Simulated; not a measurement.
## Geometry relaxation, with input and output: Mg$_{6}$ClO$_{6}$ (part 1 of 3)

- system: Mg$_{6}$ClO$_{6}$ (slab, 26 atoms in the cell)
- method: DFT PBE+D3(BJ), scalar-relativistic, plane waves, PAW, no spin polarisation

The structure derives from an entry of the Crystallography Open Database. The input holds or restrains some coordinates. Forces given for the steps count only the free coordinates. It belongs to a series of runs on one base structure; here: 1 Cl2 a cell, upright, over a hollow Mg-Mg-Mg site.

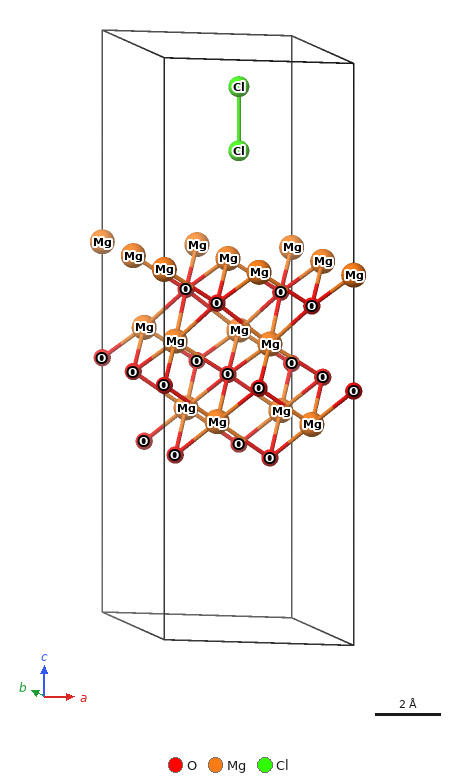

*The input geometry (ball-and-stick view of the cell of the calculation, with the vacuum cut short, seen slightly off an axis). An atom can appear more than once, as a periodic image.*

### The input
```yaml
crystal:
  lattice:
    - [5.9506164682, 0.0, 0.0]
    - [-2.9753082341, 5.1533850297, 0.0]
    - [0.0, 0.0, 26.0714225009]
  atoms:
    - { symbol: O, position: [0.1666666667, 0.3333333333, 0.3068493865] }
    - { symbol: O, position: [0.1666666667, 0.8333333333, 0.3068493865] }
    - { symbol: O, position: [0.6666666667, 0.3333333333, 0.3068493865] }
    - { symbol: O, position: [0.6666666667, 0.8333333333, 0.3068493865] }
    - { symbol: Mg, position: [0.3333333333, 0.1666666667, 0.3534392686] }
    - { symbol: Mg, position: [0.3333333333, 0.6666666667, 0.3534392686] }
    - { symbol: Mg, position: [0.8333333333, 0.1666666667, 0.3534392686] }
    - { symbol: Mg, position: [0.8333333333, 0.6666666667, 0.3534392686] }
    - { symbol: O, position: [0.5, 0.5, 0.4000291507] }
    - { symbol: O, position: [0.5, 0.0, 0.4000291507] }
    - { symbol: O, position: [0.0, 0.5, 0.4000291507] }
    - { symbol: O, position: [0.0, 0.0, 0.4000291507] }
    - { symbol: Mg, position: [0.6666666667, 0.3333333333, 0.4429759365] }
    - { symbol: Mg, position: [0.6666666667, 0.8333333333, 0.4429759365] }
    - { symbol: Mg, position: [0.1666666667, 0.3333333333, 0.4429759365] }
    - { symbol: Mg, position: [0.1666666667, 0.8333333333, 0.4429759365] }
    - { symbol: O, position: [0.8333333333, 0.6666666667, 0.4951225799] }
    - { symbol: O, position: [0.8333333333, 0.1666666667, 0.4951225799] }
    - { symbol: O, position: [0.3333333333, 0.6666666667, 0.4951225799] }
    - { symbol: O, position: [0.3333333333, 0.1666666667, 0.4951225799] }
    - { symbol: Mg, position: [0.0, 0.5, 0.5386518415] }
    - { symbol: Mg, position: [0.0, 0.0, 0.5386518415] }
    - { symbol: Mg, position: [0.5, 0.5, 0.5386518415] }
    - { symbol: Mg, position: [0.5, 0.0, 0.5386518415] }
    - { symbol: Cl, position: [0.6666666667, 0.8333333333, 0.6575559788] }
    - { symbol: Cl, position: [0.6666666667, 0.8333333333, 0.7341954487] }
basis:
  ecutwfc: 420
kpoints:
  mp_grid: { grid: [3, 3, 1] }
hamiltonian:
  xc: pbe
  dispersion: d3bj
scf:
  occupations: { method: gaussian, width: 0.05 }
output:
  forces: true
  eigenvalues: true
  write_density: true
  write_potential: true
  elf: true
  volumetric_format: npy
relax:
  adjacent_minimum: "off"
  f_tol: 0.04
  max_steps: 100
  constraints: [{ sites: [0, 1, 2, 3, 4, 5, 6, 7, 8, 9, 10, 11] }]
efield:
  axis: 3
  dipole_correction: true
  ramp_width: 0.04
```

Launched with:
```bash
dft run input.yaml --threads 4 --pin off --max-ram 12288MiB --backend cpu --events-out ev --progress --plain --runs-dir out
```

### What the program printed
```
Engine: dft, x86_64-unknown-linux-gnu
Pseudopotentials: kind: paw
Pseudopotential: O, paw, valence charge 6, recommended cutoff 420 eV (normal), O.paw
Pseudopotential: Mg, paw, valence charge 10, recommended cutoff 420 eV (normal), Mg.paw
Pseudopotential: Cl, paw, valence charge 7, recommended cutoff 420 eV (normal), Cl.paw
Functional definition: PBE
  parameter kappa = 0.804
  parameter beta = 0.06672455060314922
  exchange = pbe_x(kappa = kappa, mu = beta*pi^2/3)
  correlation = pbe_c(beta = beta)
Crystal: 26 atoms, lattice volume = 799.501 Å³
Basis set: ecut = 420 eV, 15519 PW (Γ), exchange–correlation on 80×80×360 points (8 copies of the dense FFT grid, shifted against one another)
Bands: 129, of which v1, the nominal top of the filled ones, is band 103 counted from 1 (102 counted from 0)
Symmetry: 6 space group operations
Space group: P3m1 (ITA 156), of the structure as read, at distance tolerance 9.3e-5 Å
k-points: 3 of 9 (time reversal used)
Non-local potential: O, projectors of the file, l = 0: 2, l = 1: 2, l = 2: 1
Non-local potential: Mg, projectors of the file, l = 0: 3, l = 1: 2, l = 2: 1
Non-local potential: Cl, projectors of the file, l = 0: 2, l = 1: 2, l = 2: 2
PAW form: soft (Blöchl's): semilocal exchange-correlation on the pseudo side does not see the compensation charge
PAW one-centre angular grid: O, 110 points (default); XC on 64 Gauss nodes
PAW one-centre angular grid: Mg, 110 points (default); XC on 64 Gauss nodes
PAW one-centre angular grid: Cl, 110 points (default); XC on 64 Gauss nodes
Initial density: superposition of atomic densities (neutral atoms: chi_scale 0, normalization atom), corrected by the library's trained network
Initial wavefunctions: pseudopotential atomic-orbital guess
Functional: x = pbe(κ = 0.804, μ = 0.2195149727645171), c = pbe(β = 0.06672455060314922)
SCF iter   1: F=—  HF=-32073.643217 eV  |F-HF|=—  |Δ(HF+E_count)|=         —  Δρ=2.09e-2  dr2=4.48e1  ethr=1.77e-3  p=0.538 e·Å  D=1.22e-1 V/Å  ΔV_dip=-3.18 eV  dr2_dipole=2.00e1  V_vac-E_F(+/−)=6.40/9.57 eV  ⟨swp⟩=9.7  Hψ=2065  notcnv=0  defer=46
efield: sawtooth ramp at fractional position 0.0005 (placed from the atoms, in the widest stretch of the axis that holds none; the zero of the levels goes with the place), width 0.0400; the density the first Hamiltonian is built on has a dipole p = 0.538 e·Å; the dipole correction subtracts the counter field D = 1.22e-1 V/Å, which shifts the + side's vacuum level by -3.18 eV against the − side's; the planar-averaged density in the ramp window peaks in size at 2.4e-5 e/Å³
preconditioner: auto → LDOS  [insulator: Δε(μ)=0.258 eV  Ē_g=12.937 eV  σ=0.050 eV  W_gap=0.83  n_scr=138 (ndim 8)  ℏωp=13.8 eV  f_vac=0.579  D(μ)=9.42/eV (n_scr^D=54)  ε∞_Penn≈2.1  β→1.0]
SCF iter   2: F=—  HF=-32260.069001 eV  |F-HF|=—  |Δ(HF+E_count)|=    1.86e2  Δρ=2.20e-1  dr2=7.61e3  ethr=1.77e-3  p=3.219 e·Å  D=7.28e-1 V/Å  ΔV_dip=-18.99 eV  dr2_dipole=6.27e3  V_vac-E_F(+/−)=-2.57/16.42 eV  ⟨swp⟩=9.3  Hψ=1097  notcnv=0  defer=55  recentre
SCF iter   3: F=—  HF=-32072.623453 eV  |F-HF|=—  |Δ(HF+E_count)|=    1.87e2  Δρ=5.09e-3  dr2=5.59e0  ethr=1.77e-3  p=0.622 e·Å  D=1.41e-1 V/Å  ΔV_dip=-3.67 eV  dr2_dipole=2.63e0  V_vac-E_F(+/−)=5.93/9.60 eV  ⟨swp⟩=4.7  Hψ=954  notcnv=0  defer=54
SCF iter   4: F=—  HF=-32072.495577 eV  |F-HF|=—  |Δ(HF+E_count)|=   1.28e-1  Δρ=5.24e-3  dr2=4.22e-1  ethr=1.77e-3  p=0.497 e·Å  D=1.12e-1 V/Å  ΔV_dip=-2.93 eV  dr2_dipole=3.07e-3  V_vac-E_F(+/−)=6.83/9.78 eV  ⟨swp⟩=1.3  Hψ=449  notcnv=0  defer=54
SCF iter   5: F=—  HF=-32072.503172 eV  |F-HF|=—  |Δ(HF+E_count)|=   7.60e-3  Δρ=3.99e-3  dr2=2.21e0  ethr=2.05e-4  p=0.405 e·Å  D=9.17e-2 V/Å  ΔV_dip=-2.39 eV  dr2_dipole=1.63e0  V_vac-E_F(+/−)=7.55/9.95 eV  ⟨swp⟩=2.7  Hψ=571  notcnv=0  defer=58  recentre
SCF iter   6: F=—  HF=-32072.639783 eV  |F-HF|=—  |Δ(HF+E_count)|=   1.37e-1  Δρ=1.35e-2  dr2=1.09e1  ethr=2.05e-4  p=0.505 e·Å  D=1.14e-1 V/Å  ΔV_dip=-2.98 eV  dr2_dipole=3.44e0  V_vac-E_F(+/−)=6.99/9.98 eV  ⟨swp⟩=2.3  Hψ=438  notcnv=0  defer=58
SCF iter   7: F=—  HF=-32072.449486 eV  |F-HF|=—  |Δ(HF+E_count)|=   1.90e-1  Δρ=3.25e-3  dr2=1.48e0  ethr=2.05e-4  p=0.517 e·Å  D=1.17e-1 V/Å  ΔV_dip=-3.05 eV  dr2_dipole=1.05e0  V_vac-E_F(+/−)=6.95/10.00 eV  ⟨swp⟩=2.0  Hψ=453  notcnv=0  defer=58
SCF iter   8: F=—  HF=-32072.438130 eV  |F-HF|=—  |Δ(HF+E_count)|=   1.14e-2  Δρ=4.20e-3  dr2=9.43e-1  ethr=2.05e-4  p=0.539 e·Å  D=1.22e-1 V/Å  ΔV_dip=-3.18 eV  dr2_dipole=1.37e-1  V_vac-E_F(+/−)=6.86/10.05 eV  ⟨swp⟩=1.0  Hψ=329  notcnv=0  defer=58
SCF iter   9: F=—  HF=-32072.427936 eV  |F-HF|=—  |Δ(HF+E_count)|=   1.02e-2  Δρ=9.69e-4  dr2=8.00e-2  ethr=2.05e-4  p=0.557 e·Å  D=1.26e-1 V/Å  ΔV_dip=-3.29 eV  dr2_dipole=7.72e-2  V_vac-E_F(+/−)=6.74/10.03 eV  ⟨swp⟩=1.0  Hψ=329  notcnv=0  defer=58
SCF iter  10: F=—  HF=-32072.422000 eV  |F-HF|=—  |Δ(HF+E_count)|=   5.94e-3  Δρ=1.38e-3  dr2=2.87e-1  ethr=3.88e-5  p=0.582 e·Å  D=1.32e-1 V/Å  ΔV_dip=-3.43 eV  dr2_dipole=2.58e-1  V_vac-E_F(+/−)=6.60/10.04 eV  ⟨swp⟩=2.0  Hψ=465  notcnv=0  defer=58  recentre
SCF iter  11: F=—  HF=-32072.420472 eV  |F-HF|=—  |Δ(HF+E_count)|=   1.53e-3  Δρ=8.79e-4  dr2=7.71e-2  ethr=3.88e-5  p=0.581 e·Å  D=1.31e-1 V/Å  ΔV_dip=-3.43 eV  dr2_dipole=8.73e-2  V_vac-E_F(+/−)=6.62/10.05 eV  ⟨swp⟩=1.7  Hψ=391  notcnv=0  defer=58
SCF iter  12: F=—  HF=-32072.408325 eV  |F-HF|=—  |Δ(HF+E_count)|=   1.21e-2  Δρ=1.37e-3  dr2=1.39e-1  ethr=3.74e-5  p=0.650 e·Å  D=1.47e-1 V/Å  ΔV_dip=-3.83 eV  dr2_dipole=1.17e-1  V_vac-E_F(+/−)=6.24/10.07 eV  ⟨swp⟩=2.0  Hψ=387  notcnv=0  defer=58
SCF iter  13: F=—  HF=-32072.402614 eV  |F-HF|=—  |Δ(HF+E_count)|=   5.71e-3  Δρ=1.38e-3  dr2=1.45e-1  ethr=3.74e-5  p=0.757 e·Å  D=1.71e-1 V/Å  ΔV_dip=-4.46 eV  dr2_dipole=6.94e-2  V_vac-E_F(+/−)=5.59/10.06 eV  ⟨swp⟩=2.0  Hψ=480  notcnv=0  defer=61
SCF iter  14: F=—  HF=-32072.401982 eV  |F-HF|=—  |Δ(HF+E_count)|=   6.32e-4  Δρ=7.89e-4  dr2=4.52e-2  ethr=3.74e-5  p=0.768 e·Å  D=1.74e-1 V/Å  ΔV_dip=-4.53 eV  dr2_dipole=1.99e-2  V_vac-E_F(+/−)=5.53/10.06 eV  ⟨swp⟩=1.0  Hψ=326  notcnv=0  defer=61
SCF iter  15: F=—  HF=-32072.401818 eV  |F-HF|=—  |Δ(HF+E_count)|=   1.64e-4  Δρ=1.15e-4  dr2=5.52e-4  ethr=2.20e-5  p=0.768 e·Å  D=1.74e-1 V/Å  ΔV_dip=-4.53 eV  dr2_dipole=1.96e-4  V_vac-E_F(+/−)=5.53/10.07 eV  ⟨swp⟩=1.0  Hψ=326  notcnv=0  defer=61
SCF iter  16: F=—  HF=-32072.401865 eV  |F-HF|=—  |Δ(HF+E_count)|=   4.66e-5  Δρ=9.25e-5  dr2=2.17e-4  ethr=2.68e-7  p=0.767 e·Å  D=1.74e-1 V/Å  ΔV_dip=-4.53 eV  dr2_dipole=4.60e-5  V_vac-E_F(+/−)=5.54/10.07 eV  ⟨swp⟩=2.0  Hψ=446  notcnv=0  defer=61
SCF iter  17: F=-32072.401848 eV  HF=-32072.401872 eV  |F-HF|=2.37e-5  |Δ(HF+E_count)|=   7.16e-6  Δρ=5.38e-5  dr2=3.41e-5  ethr=1.94e-8  p=0.768 e·Å  D=1.74e-1 V/Å  ΔV_dip=-4.53 eV  dr2_dipole=6.37e-6  V_vac-E_F(+/−)=5.54/10.07 eV  ⟨swp⟩=30.3  Hψ=4874  notcnv=0
SCF 1 converged in 17 iterations: F = -32072.401848 eV  dr2 = 3.41e-5
  Residual-converged pass: ⟨swp⟩=1.0  Hψ=399  notcnv=0  max |occ|·‖R‖ = 6.9e-9 eV (tolerance 1.0e-8 eV)  dr2=3.41e-5  dr2_onsite=5.72e-7  max |Δocc| = 1.7e-10
  greatest PAW one-centre occupation: 1.000 electrons in one spin orbital (limit 2), on the Mg atom at site 15 (counted from 0), in its partial waves of l = 0
relax step   1: F+E_penalty+E_count = -32072.40184803 eV  Δ(F+E_penalty+E_count) = +0.000e0 eV  max|allowed force component| = 2.033e0 eV/Å  Δτ_max = 0.0000 Å  (17 SCF iters, dr2 threshold 4.00e-5 eV, accepted)
Initial density: handed on by an earlier stage of this run
Initial wavefunctions: those handed on with the density
SCF iter   1: F=—  HF=-32072.731368 eV  |F-HF|=—  |Δ(HF+E_count)|=         —  Δρ=1.14e-2  dr2=7.25e0  ethr=3.10e-3  p=0.768 e·Å  D=1.74e-1 V/Å  ΔV_dip=-4.53 eV  dr2_dipole=3.95e0  V_vac-E_F(+/−)=5.58/10.11 eV  ⟨swp⟩=4.7  Hψ=769  notcnv=0  defer=43
efield: sawtooth ramp at fractional position 0.0005 (handed on by an earlier solve), width 0.0400; the density the first Hamiltonian is built on has a dipole p = 0.768 e·Å; the dipole correction subtracts the counter field D = 1.74e-1 V/Å, which shifts the + side's vacuum level by -4.53 eV against the − side's; the planar-averaged density in the ramp window peaks in size at 3.6e-6 e/Å³
preconditioner: auto → LDOS  [metal: Δε(μ)=0.017 eV  Ē_g=12.549 eV  σ=0.050 eV  W_gap=0.19  n_scr=138 (ndim 8)  ℏωp=13.8 eV  f_vac=0.581  D(μ)=29.38/eV (n_scr^D=254)  β→1.0]
SCF iter   2: F=—  HF=-32072.651618 eV  |F-HF|=—  |Δ(HF+E_count)|=   7.98e-2  Δρ=5.76e-3  dr2=1.61e0  ethr=3.10e-3  p=0.736 e·Å  D=1.67e-1 V/Å  ΔV_dip=-4.34 eV  dr2_dipole=4.05e-1  V_vac-E_F(+/−)=5.71/10.05 eV  ⟨swp⟩=2.0  Hψ=543  notcnv=0  defer=47
SCF iter   3: F=—  HF=-32072.620271 eV  |F-HF|=—  |Δ(HF+E_count)|=   3.13e-2  Δρ=1.86e-3  dr2=1.41e-1  ethr=7.82e-4  p=0.723 e·Å  D=1.64e-1 V/Å  ΔV_dip=-4.27 eV  dr2_dipole=6.43e-3  V_vac-E_F(+/−)=5.80/10.07 eV  ⟨swp⟩=2.0  Hψ=455  notcnv=0  defer=59
SCF iter   4: F=—  HF=-32072.616489 eV  |F-HF|=—  |Δ(HF+E_count)|=   3.78e-3  Δρ=1.25e-3  dr2=7.14e-2  ethr=6.84e-5  p=0.720 e·Å  D=1.63e-1 V/Å  ΔV_dip=-4.25 eV  dr2_dipole=2.02e-3  V_vac-E_F(+/−)=5.82/10.07 eV  ⟨swp⟩=2.7  Hψ=500  notcnv=0  defer=61
SCF iter   5: F=—  HF=-32072.609450 eV  |F-HF|=—  |Δ(HF+E_count)|=   7.04e-3  Δρ=1.07e-3  dr2=5.67e-2  ethr=3.46e-5  p=0.701 e·Å  D=1.59e-1 V/Å  ΔV_dip=-4.14 eV  dr2_dipole=3.69e-2  V_vac-E_F(+/−)=5.93/10.07 eV  ⟨swp⟩=2.0  Hψ=451  notcnv=0  defer=61
SCF iter   6: F=—  HF=-32072.608477 eV  |F-HF|=—  |Δ(HF+E_count)|=   9.73e-4  Δρ=5.91e-4  dr2=6.60e-3  ethr=2.75e-5  p=0.692 e·Å  D=1.57e-1 V/Å  ΔV_dip=-4.08 eV  dr2_dipole=1.96e-4  V_vac-E_F(+/−)=5.99/10.07 eV  ⟨swp⟩=1.7  Hψ=392  notcnv=0  defer=61
SCF iter   7: F=—  HF=-32072.607790 eV  |F-HF|=—  |Δ(HF+E_count)|=   6.88e-4  Δρ=2.70e-4  dr2=3.57e-3  ethr=3.20e-6  p=0.687 e·Å  D=1.56e-1 V/Å  ΔV_dip=-4.06 eV  dr2_dipole=9.40e-4  V_vac-E_F(+/−)=6.01/10.07 eV  ⟨swp⟩=2.3  Hψ=589  notcnv=0  defer=61
SCF iter   8: F=—  HF=-32072.607865 eV  |F-HF|=—  |Δ(HF+E_count)|=   7.51e-5  Δρ=8.66e-5  dr2=1.08e-4  ethr=1.73e-6  p=0.686 e·Å  D=1.55e-1 V/Å  ΔV_dip=-4.05 eV  dr2_dipole=9.64e-6  V_vac-E_F(+/−)=6.02/10.07 eV  ⟨swp⟩=2.0  Hψ=377  notcnv=0  defer=61
SCF iter   9: F=-32072.607855 eV  HF=-32072.607918 eV  |F-HF|=6.29e-5  |Δ(HF+E_count)|=   5.31e-5  Δρ=6.07e-5  dr2=6.66e-5  ethr=4.85e-8  p=0.686 e·Å  D=1.55e-1 V/Å  ΔV_dip=-4.05 eV  dr2_dipole=1.82e-5  V_vac-E_F(+/−)=6.02/10.07 eV  ⟨swp⟩=26.3  Hψ=4426  notcnv=0
SCF 2 converged in 9 iterations: F = -32072.607855 eV  dr2 = 6.66e-5
  greatest PAW one-centre occupation: 1.000 electrons in one spin orbital (limit 2), on the Mg atom at site 7 (counted from 0), in its partial waves of l = 0
relax step   2: F+E_penalty+E_count = -32072.60785472 eV  Δ(F+E_penalty+E_count) = -2.060e-1 eV  max|allowed force component| = 1.486e0 eV/Å  Δτ_max = 0.1940 Å  (9 SCF iters, dr2 threshold 1.00e-4 eV, accepted)
[... from here on the SCF iterations and repeated set-up lines of each step are left out, up to the last step ...]
SCF 3 converged in 14 iterations: F = -32072.820848 eV  dr2 = 2.20e-5
relax step   3: F+E_penalty+E_count = -32072.82084798 eV  Δ(F+E_penalty+E_count) = -2.130e-1 eV  max|allowed force component| = 1.336e0 eV/Å  Δτ_max = 0.1933 Å  (14 SCF iters, dr2 threshold 1.00e-4 eV, accepted)
SCF 4 converged in 11 iterations: F = -32073.062363 eV  dr2 = 7.98e-5
relax step   4: F+E_penalty+E_count = -32073.06236322 eV  Δ(F+E_penalty+E_count) = -2.415e-1 eV  max|allowed force component| = 1.560e0 eV/Å  Δτ_max = 0.1941 Å  (11 SCF iters, dr2 threshold 1.00e-4 eV, accepted)
SCF 5 converged in 17 iterations: F = -32073.368172 eV  dr2 = 1.58e-5
relax step   5: F+E_penalty+E_count = -32073.36817183 eV  Δ(F+E_penalty+E_count) = -3.058e-1 eV  max|allowed force component| = 1.840e0 eV/Å  Δτ_max = 0.1943 Å  (17 SCF iters, dr2 threshold 1.00e-4 eV, accepted)
SCF 6 converged in 19 iterations: F = -32073.724963 eV  dr2 = 7.97e-5
relax step   6: F+E_penalty+E_count = -32073.72496301 eV  Δ(F+E_penalty+E_count) = -3.568e-1 eV  max|allowed force component| = 1.830e0 eV/Å  Δτ_max = 0.1913 Å  (19 SCF iters, dr2 threshold 1.00e-4 eV, accepted)
SCF 7 converged in 17 iterations: F = -32074.013519 eV  dr2 = 3.13e-5
relax step   7: F+E_penalty+E_count = -32074.01351871 eV  Δ(F+E_penalty+E_count) = -2.886e-1 eV  max|allowed force component| = 1.181e0 eV/Å  Δτ_max = 0.1947 Å  (17 SCF iters, dr2 threshold 1.00e-4 eV, accepted)
SCF 8 converged in 13 iterations: F = -32074.173779 eV  dr2 = 2.98e-5
relax step   8: F+E_penalty+E_count = -32074.17377882 eV  Δ(F+E_penalty+E_count) = -1.603e-1 eV  max|allowed force component| = 6.385e-1 eV/Å  Δτ_max = 0.2000 Å  (13 SCF iters, dr2 threshold 1.00e-4 eV, accepted)
SCF 9 converged in 17 iterations: F = -32074.208649 eV  dr2 = 1.23e-5
relax step   9: F+E_penalty+E_count = -32074.20864863 eV  Δ(F+E_penalty+E_count) = -3.487e-2 eV  max|allowed force component| = 2.746e-1 eV/Å  Δτ_max = 0.1678 Å  (17 SCF iters, dr2 threshold 1.00e-4 eV, accepted)
SCF 10 converged in 8 iterations: F = -32074.214525 eV  dr2 = 9.08e-6
relax step  10: F+E_penalty+E_count = -32074.21452529 eV  Δ(F+E_penalty+E_count) = -5.877e-3 eV  max|allowed force component| = 1.706e-2 eV/Å  Δτ_max = 0.0381 Å  (8 SCF iters, dr2 threshold 1.39e-5 eV, accepted)
iter 1 solved again at ethr=4.21e-9 eV; its pass at ethr=3.10e-3 eV (dr2=8.68e-6 eV) is discarded
SCF iter   1: F=—  HF=-32074.214678 eV  |F-HF|=—  |Δ(HF+E_count)|=         —  Δρ=2.56e-5  dr2=8.74e-6  ethr=4.21e-9  p=0.302 e·Å  D=6.83e-2 V/Å  ΔV_dip=-1.78 eV  dr2_dipole=1.77e-6  V_vac-E_F(+/−)=8.29/10.07 eV  ⟨swp⟩=1.0  Hψ=918  notcnv=0
efield: sawtooth ramp at fractional position 0.0005 (handed on by an earlier solve), width 0.0400; the density the first Hamiltonian is built on has a dipole p = 0.302 e·Å; the dipole correction subtracts the counter field D = 6.83e-2 V/Å, which shifts the + side's vacuum level by -1.78 eV against the − side's; the planar-averaged density in the ramp window peaks in size at 3.5e-6 e/Å³
preconditioner: auto → LDOS  [metal: Δε(μ)=0.025 eV  Ē_g=12.927 eV  σ=0.050 eV  W_gap=0.27  n_scr=138 (ndim 8)  ℏωp=13.8 eV  f_vac=0.593  D(μ)=46.73/eV (n_scr^D=440)  β→1.0]
SCF iter   2: F=—  HF=-32074.214541 eV  |F-HF|=—  |Δ(HF+E_count)|=   1.37e-4  Δρ=1.55e-4  dr2=1.45e-4  ethr=4.21e-9  p=0.302 e·Å  D=6.83e-2 V/Å  ΔV_dip=-1.78 eV  dr2_dipole=7.75e-6  V_vac-E_F(+/−)=8.29/10.07 eV  ⟨swp⟩=3.0  Hψ=469  notcnv=0
SCF iter   3: F=—  HF=-32074.214534 eV  |F-HF|=—  |Δ(HF+E_count)|=   7.03e-6  Δρ=1.90e-5  dr2=4.31e-6  ethr=4.21e-9  p=0.302 e·Å  D=6.82e-2 V/Å  ΔV_dip=-1.78 eV  dr2_dipole=4.63e-7  V_vac-E_F(+/−)=8.29/10.07 eV  ⟨swp⟩=2.0  Hψ=457  notcnv=0
SCF iter   4: F=—  HF=-32074.214534 eV  |F-HF|=—  |Δ(HF+E_count)|=   1.03e-7  Δρ=1.53e-5  dr2=2.72e-6  ethr=2.09e-9  p=0.302 e·Å  D=6.82e-2 V/Å  ΔV_dip=-1.78 eV  dr2_dipole=5.18e-7  V_vac-E_F(+/−)=8.29/10.07 eV  ⟨swp⟩=2.0  Hψ=478  notcnv=0
SCF iter   5: F=—  HF=-32074.214534 eV  |F-HF|=—  |Δ(HF+E_count)|=   4.08e-8  Δρ=7.40e-6  dr2=6.17e-7  ethr=1.32e-9  p=0.302 e·Å  D=6.82e-2 V/Å  ΔV_dip=-1.78 eV  dr2_dipole=4.79e-9  V_vac-E_F(+/−)=8.29/10.07 eV  ⟨swp⟩=2.3  Hψ=484  notcnv=0
SCF iter   6: F=—  HF=-32074.214534 eV  |F-HF|=—  |Δ(HF+E_count)|=   9.37e-8  Δρ=3.55e-6  dr2=2.20e-7  ethr=3.00e-10  p=0.301 e·Å  D=6.82e-2 V/Å  ΔV_dip=-1.78 eV  dr2_dipole=6.33e-9  V_vac-E_F(+/−)=8.29/10.07 eV  ⟨swp⟩=3.0  Hψ=515  notcnv=0
SCF iter   7: F=-32074.214534 eV  HF=-32074.214534 eV  |F-HF|=3.29e-8  |Δ(HF+E_count)|=   3.00e-8  Δρ=1.34e-6  dr2=3.16e-8  ethr=4.85e-11  p=0.301 e·Å  D=6.82e-2 V/Å  ΔV_dip=-1.78 eV  dr2_dipole=4.00e-9  V_vac-E_F(+/−)=8.29/10.07 eV  ⟨swp⟩=13.3  Hψ=3036  notcnv=0
SCF 11 converged in 7 iterations: F = -32074.214534 eV  dr2 = 3.16e-8
relax step  11: F+E_penalty+E_count = -32074.21453413 eV  Δ(F+E_penalty+E_count) = -8.840e-6 eV  max|allowed force component| = 1.692e-2 eV/Å  Δτ_max = 0.0000 Å  (7 SCF iters, accepted)
```

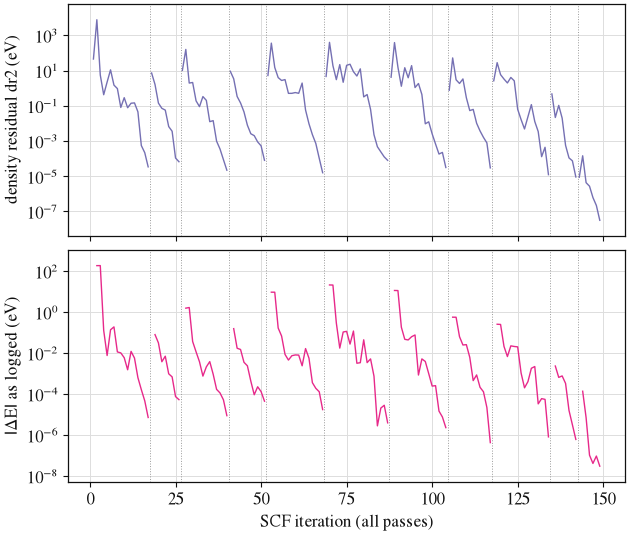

*Convergence of the self-consistent field: density residual dr2 and size of the energy change against the SCF iteration. The dotted lines part the SCF passes of the relaxation: geometry steps, rejected trials and re-solves on a re-selected basis.*

The 11 passes take 7 to 19 iterations each, 149 in all.

The PBE+D3(BJ) relaxation behind this (26 atoms in its input) needed 2.1 min of wall time on 4 threads of Intel Xeon Platinum 8488C (Sapphire Rapids), with a peak memory of 1.6 GiB. The host was shared, and the program was a development build.
